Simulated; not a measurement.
**CH₆CuN: inputs that go wrong**

Aim: try 4 inputs for CH₆CuN as typed, read how each ends, and find what has to change.

The runs use an electronic-structure code, Gaussian basis; the settings change from run to run.

## (1) The geometry

The geometry comes from an earlier relaxation with PBE0-D4 in a triple-zeta def2 set; it is a stationary point, not always the lowest conformer.

SMILES `[CH3][Cu-][NH3+]`, 9 atoms, charge 0, spin multiplicity 1.

Atoms are counted from 1 here; the program's logs count them from 0.

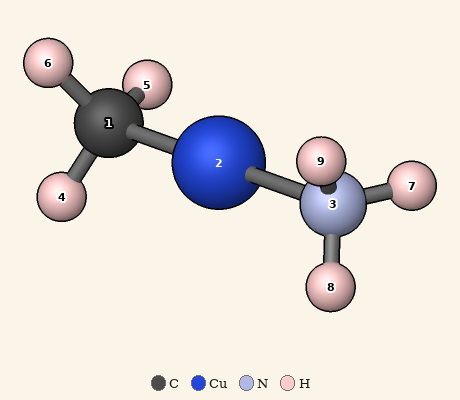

The geometry (carbon dark grey, copper blue, nitrogen light blue, hydrogen pink); atoms are numbered from 1 in the order of the file.

Coordinates:

```xyz
9

C    -0.8940    1.3336   -1.0482
Cu   -0.0014    0.0107   -0.0143
N     0.9271   -1.3640    1.0601
H    -1.7413    0.9066   -1.5961
H    -0.2196    1.7866   -1.7833
H    -1.2821    2.1393   -0.4151
H     1.8899   -1.4769    0.7593
H     0.4706   -2.2666    0.9763
H     0.9393   -1.1154    2.0441
```

## (2) Try 1

File in.yaml:

```yaml
crystal:
  periodic: [false, false, false]
  atoms:
    - {symbol: C, position_ang: [-0.894024, 1.333608, -1.048179]}
    - {symbol: Cu, position_ang: [-0.001400, 0.010711, -0.014272]}
    - {symbol: N, position_ang: [0.927124, -1.364042, 1.060132]}
    - {symbol: H, position_ang: [-1.741293, 0.906557, -1.596087]}
    - {symbol: H, position_ang: [-0.219589, 1.786605, -1.783286]}
    - {symbol: H, position_ang: [-1.282072, 2.139283, -0.415132]}
    - {symbol: H, position_ang: [1.889867, -1.476937, 0.759318]}
    - {symbol: H, position_ang: [0.470632, -2.266649, 0.976326]}
    - {symbol: H, position_ang: [0.939255, -1.115438, 2.044080]}
basis:
  gaussian: {orbitals: "6-31G*", fitting: {mean_field: cc-pVTZ-jkfit}, final_grid: {core_spheres: 8, valence_spheres: 7, degree: 23}}
hamiltonian: {xc: {name: wPBEh}}
```

The run is started by

```
$ dft run in.yaml --threads 4 --pin off --events-out ev --progress --plain --max-ram 10444MiB
```

Standard output:

```text
Functional definition: wPBEh
  name "wPBEh"
  cite "Heyd, Scuseria & Ernzerhof, J. Chem. Phys. 118, 8207 (2003) doi:10.1063/1.1564060"
  cite "Krukau, Vydrov, Izmaylov & Scuseria, J. Chem. Phys. 125, 224106 (2006) doi:10.1063/1.2404663"
  cite "Heyd & Scuseria, J. Chem. Phys. 120, 7274 (2004) doi:10.1063/1.1668634"
  cite "Ernzerhof & Perdew, J. Chem. Phys. 109, 3313 (1998) doi:10.1063/1.476928"
  cite "Perdew, Burke & Ernzerhof, Phys. Rev. Lett. 77, 3865 (1996) doi:10.1103/PhysRevLett.77.3865"
  parent pbe
  parameter a = 0.25
  parameter omega = 0.11/bohr
  exchange = wpbe_x - a*pbe_x_sr(omega) + a*exact_x_sr(omega)
  correlation = pbe_c
Error: <dir> the basis set cc-pVTZ-JKFIT has no functions for Cu
```

Wall time 0.1 s (4 threads of Arm Neoverse V2, shared host).

**Diagnosis.** Refused before any calculation. The fitting set named has no entry for an element of this molecule. Cure: leave the fitting key out, or name a set that covers all elements and suits the basis.

## (3) Try 2

File in.yaml:

```yaml
crystal:
  periodic: [false, false, false]
  atoms:
    - {symbol: C, position_ang: [-0.894024, 1.333608, -1.048179]}
    - {symbol: Cu, position_ang: [-0.001400, 0.010711, -0.014272]}
    - {symbol: N, position_ang: [0.927124, -1.364042, 1.060132]}
    - {symbol: H, position_ang: [-1.741293, 0.906557, -1.596087]}
    - {symbol: H, position_ang: [-0.219589, 1.786605, -1.783286]}
    - {symbol: H, position_ang: [-1.282072, 2.139283, -0.415132]}
    - {symbol: H, position_ang: [1.889867, -1.476937, 0.759318]}
    - {symbol: H, position_ang: [0.470632, -2.266649, 0.976326]}
    - {symbol: H, position_ang: [0.939255, -1.115438, 2.044080]}
basis:
  gaussian: {orbitals: x2c-TZVPPall}
magnetization: {spin_polarized: true, initial_magnetization: 1}
hamiltonian: {xc: {name: LC-wPBE}}
scf: {lower_state_search: full}
output: {forces: true}
```

The command is unchanged.

Standard output:

```text
Error: a molecule whose nuclei and cores have a total charge of 48 cannot have a net charge of 0 together with 1 unpaired electrons
```

Run time: 0.05 s. Hardware: 4 threads of Arm Neoverse V2, shared host.

Diagnosis: The program refused the input. The number of unpaired electrons doesn't fit the electron count. Cure: make charge and initial_magnetization agree: an even electron count takes an even number of unpaired electrons.

## (4) Try 3

File in.yaml:

```yaml
crystal:
  periodic: [false, false, false]
  atoms:
    - {symbol: C, position_ang: [-1.011066, 1.385613, -1.112928]}
    - {symbol: Cu, position_ang: [-0.018780, -0.081350, -0.035800]}
    - {symbol: N, position_ang: [0.943228, -1.272754, 0.838268]}
    - {symbol: H, position_ang: [-1.712487, 0.893091, -1.728389]}
    - {symbol: H, position_ang: [-0.077234, 1.815669, -1.665222]}
    - {symbol: H, position_ang: [-1.133995, 1.947022, -0.252570]}
    - {symbol: H, position_ang: [1.894864, -1.420688, 0.860534]}
    - {symbol: H, position_ang: [0.585746, -2.328419, 0.860429]}
    - {symbol: H, position_ang: [0.928288, -1.078351, 2.093136]}
basis:
  gaussian: {orbitals: cc-pVTZ}
magnetization: {spin_polarized: true, initial_magnetization: 2}
hamiltonian: {xc: {name: rPW86-PBE}, dispersion: d3bjatm}
relax: {f_tol: 0.001, max_steps: 1}
output: {forces: true}
```

Same command.

Standard output:

```text
Functional definition: rPW86-PBE
  name "rPW86-PBE"
  cite "Murray, Lee & Langreth, J. Chem. Theory Comput. 5, 2754 (2009) doi:10.1021/ct900365q"
  cite "Perdew, Burke & Ernzerhof, Phys. Rev. Lett. 77, 3865 (1996) doi:10.1103/PhysRevLett.77.3865"
  parent pbe
  exchange = rpw86_x
  correlation = pbe_c
1230 factors; their error is unknown
mean field evaluation 1: about -47270.1267 eV, gradient 7.1e1 eV
mean field evaluation 2: about -47202.8985 eV, gradient 1.5e2 eV
mean field evaluation 4: about -47286.2792 eV, gradient 4.9e1 eV
mean field evaluation 8: about -47291.0131 eV, gradient 2.0e0 eV
mean field evaluation 16: about -47291.0213 eV, gradient 3.3e-2 eV
mean field evaluation 32: about -47291.0213 eV, gradient 5.1e-6 eV
mean field evaluation 64: about -47287.6479 eV, gradient 1.1e1 eV
mean field evaluation 96: about -47289.5235 eV, gradient 2.7e0 eV
mean field -47291.02130589 eV, -1737.9129779858 hartree, gradient 5.1e-6 eV, S^2 2.003872; 6 other end points of the search recorded, 0 dependent functions left out
the calculation of the forces begins
reference -47291.02144948 eV, -1737.9129832627 hartree; 25, 23 occupied and 187, 189 virtual orbitals, 1230 factors
relax step   1: F+E_penalty+E_count = -47291.15107699 eV  Δ(F+E_penalty+E_count) = +0.000e0 eV  max|allowed force component| = 4.911e0 eV/Å  Δτ_max = 0.0000 Å  (261 SCF iters, accepted)
Error: geometry relaxation did not converge after 1 steps: max|allowed force component| = 4.91e0 eV/Å (threshold 1.0e-3). Raise `relax.max_steps` over both its present limit and 1, loosen `relax.f_tol`, or start from a geometry closer to equilibrium. Where this run's directory can be resumed (`checkpoint.write`), a resume goes on for up to `relax.max_steps` more
```

Run time: 19 s. Hardware: 4 threads of Arm Neoverse V2, shared host; peak memory 0.58 GiB.

Diagnosis: It stopped unconverged. The relaxation is allowed too few steps for its threshold. The start was also shaken off the relaxed geometry, so there is far to go. It also asks for charge 0 and multiplicity 3, another species or state than the molecule above. To mend it, raise relax.max_steps, and set charge and spin to those of the species named.

## (5) Try 4

File in.yaml:

```yaml
crystal:
  periodic: [true, true, true]
  atoms:
    - {symbol: C, position_ang: [-0.894024, 1.333608, -1.048179]}
    - {symbol: Cu, position_ang: [-0.001400, 0.010711, -0.014272]}
    - {symbol: N, position_ang: [0.927124, -1.364042, 1.060132]}
    - {symbol: H, position_ang: [-1.741293, 0.906557, -1.596087]}
    - {symbol: H, position_ang: [-0.219589, 1.786605, -1.783286]}
    - {symbol: H, position_ang: [-1.282072, 2.139283, -0.415132]}
    - {symbol: H, position_ang: [1.889867, -1.476937, 0.759318]}
    - {symbol: H, position_ang: [0.470632, -2.266649, 0.976326]}
    - {symbol: H, position_ang: [0.939255, -1.115438, 2.044080]}
basis:
  gaussian: {orbitals: def2-SVP, fitting: {mean_field: def2-universal-jkfit}}
hamiltonian: {xc: {name: r2SCAN0}, dispersion: d4}
```

The command is unchanged.

Standard output:

```text
Error: YAML parse error: error: line 2 column 3: crystal: missing field `lattice` (a structure is typed as `lattice` and `atoms`, a molecule's as `atoms` in Å alone, or read from a run's directory, `checkpoint`)
 --> <input>:2:3
  |
1 | crystal:
2 |   periodic: [true, true, true]
  |   ^ crystal: missing field `lattice` (a structure is typed as `lattice` and `atoms`, a molecule's as `atoms` in Å alone, or read from a run's directory, `checkpoint`)
3 |   atoms:
4 |     - {symbol: C, position_ang: [-0.894024, 1.333608, -1.048179]}
  |
```

Wall time 0.05 s (4 threads of Arm Neoverse V2, shared host).

Diagnosis: Refused before any calculation. The molecule is marked periodic without a cell. Fix: set periodic to false, or give a lattice.

## (6) Summary

| try | level | ended | cause | time |
| --- | --- | --- | --- | --- |
| 1 | wPBEh/6-31G* | refused | the fitting set named has no entry for an element of this molecule | 0.1 s |
| 2 | LC-wPBE/x2c-TZVPPall | refused | the number of unpaired electrons doesn't fit the electron count | 0.05 s |
| 3 | rPW86-PBE/cc-pVTZ | not converged | the relaxation is allowed too few steps for its threshold | 19 s |
| 4 | r2SCAN0/def2-SVP | refused | the molecule is marked periodic without a cell | 0.05 s |

In words: 3 refused, 1 not converged. A refusal costs next to no computing time.
